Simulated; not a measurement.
CrO$_{2}$

Input file:

```
crystal:
  lattice:
    - [4.471343, 0.0, 0.0]
    - [0.0, 4.471343, 0.0]
    - [0.0, 0.0, 2.995176]
  atoms:
    - { symbol: Cr, position: [0.0, 0.5, 0.2384504984014295], spin: 3.9 }
    - { symbol: Cr, position: [0.5, 0.0, 0.7615495015985706], spin: -3.9 }
    - { symbol: O, position: [0.7017069994406602, 0.2017069994406602, 0.25362349992120664], spin: 0.0 }
    - { symbol: O, position: [0.29829300055933977, 0.7982930005593398, 0.25362349992120664], spin: 0.0 }
    - { symbol: O, position: [0.2017069994406602, 0.29829300055933977, 0.7463765000787935], spin: 0.0 }
    - { symbol: O, position: [0.7982930005593398, 0.7017069994406602, 0.7463765000787935], spin: 0.0 }
kpoints:
  mp_grid:
    grid: [5, 5, 7]
hamiltonian:
  xc: pbesol
  hubbard:
    - { species: Cr, l: d, u_eff: 6.0 }
magnetization:
  spin_polarized: true
scf:
  occupations:
    method: fermi_dirac
    width: 0.1
output:
  write_density: true
  write_potential: true
  volumetric_format: npy
  elf: true
  dos:
    de: 0.05
    method:
      smearing:
        sigma: 0.1
  xc_energy_on_converged_density: [blyp, lda, pbesol]
```

Run with:

```sh
python report_cro2.py
```

Below, planes, directions and counts refer to the conventional cell of the magnetic structure (a = 6.32 Å, b = 6.32 Å, c = 3.00 Å, α = 90.00°, β = 90.00°, γ = 90.00°).

Space group P-42₁m; a structure from a database of computed crystals, not necessarily the ambient phase; the SCF solution may not be the lowest one; Hubbard U of 6 eV on Cr d only; the program warned that another magnetic order may lie lower; spin-polarised.

The calculation used an electronic-structure code, DFT PBEsol, plane waves, PAW.

The density is the valence pseudo-density of a PAW calculation; it isn't the true density close to the nuclei.

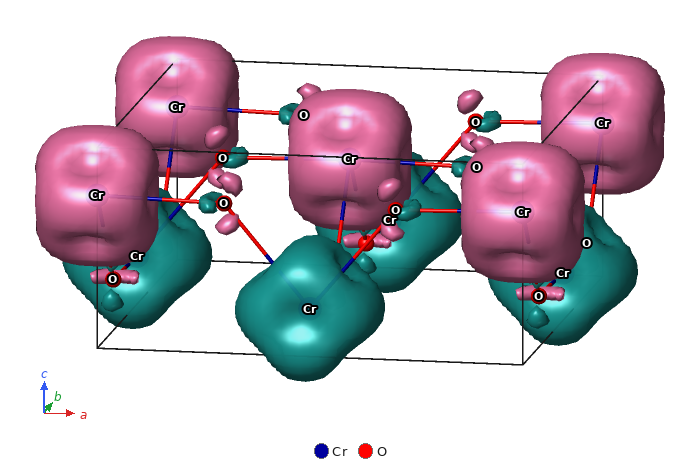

Figure 1. Isosurfaces of the spin density (up minus down) at +0.1 (teal) and −0.1 e/Å³ (pink), seen slightly off an axis. Sticks mark near contacts.

Q: Which atoms carry the moments, and with what signs?

A: The spin density sits on Cr: +2.1 μB (×2) and −2.1 μB (×2) in one cell of 12 atoms: antiferromagnetic in this solution, which needn't be the ground state, with nearest magnetic neighbours parallel and the sign changing further off. The cell of the calculation (6 atoms) carries 0.0 μB net.

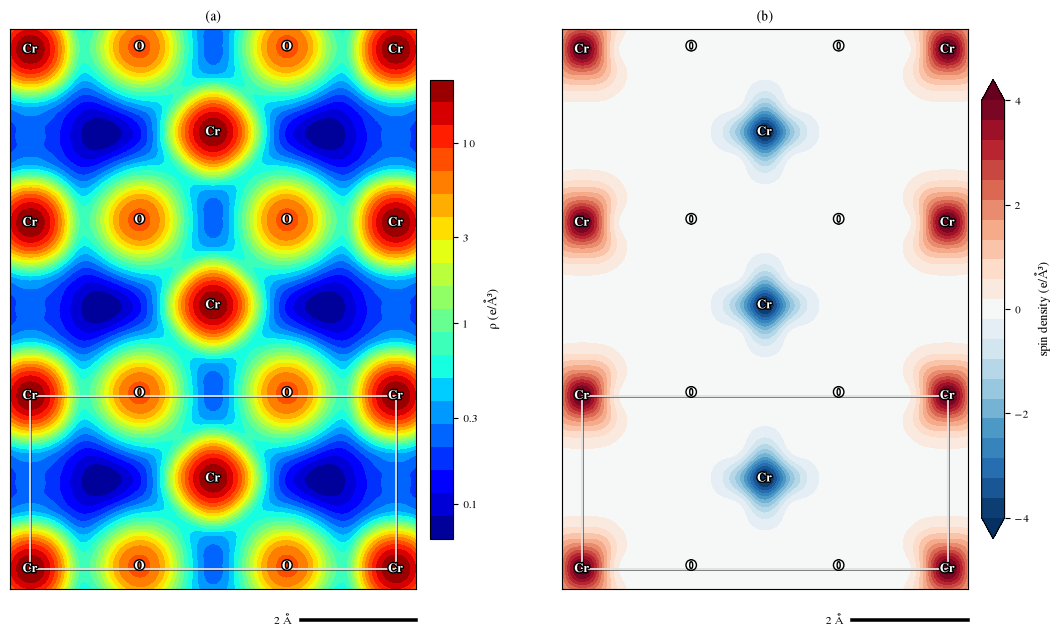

Figure 2. (a) valence pseudo-density; (b) magnetisation density (up minus down) on the (100) plane of the conventional cell of the magnetic structure.

Q: Describe what can be read from this map.

A: Atoms in the plane: Cr and O.
Cr–O (1.89 Å): ρ is about 0.78 e/Å³ halfway.
Cr–O (1.95 Å): the density is about 0.68 e/Å³ at the midpoint.
Between the atoms the lowest density in this plane is 0.06 e/Å³.

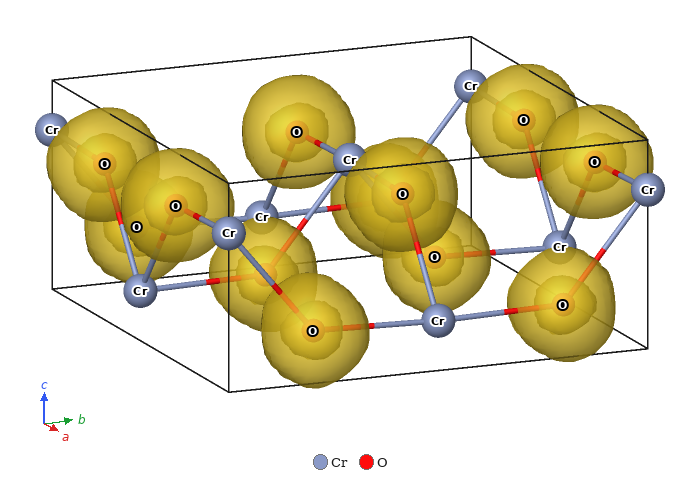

Figure 3. Isosurface of the ELF at 0.75 (yellow), seen slightly off an axis. Only the valence region is drawn (cores and ρ < 0.01 e/Å³ removed). Sticks mark near contacts.

Q: Where are the electrons localised?

A: The ELF exceeds this value in eight regions wrapped around O (the valence shell of each), counted in one cell of 12 atoms. Any copies at cell faces, edges or corners count once. Along the contacts the grid gives the following. Cr–O (1.89 Å): the ELF peaks at about 0.85 in the valence shell of O, 0.6 Å from its nucleus, and is about 0.20 at the midpoint: no shared electron pair shows on this line. Cr–O (1.95 Å): the ELF peaks at about 0.85 in the valence shell of O, 0.6 Å from its nucleus, and is about 0.20 at the midpoint: no localised pair shows between them.

The run behind this (6 atoms in its input) took 5.6 min of wall time on one thread of Arm Neoverse V1. The host was shared, and the program was a development build.
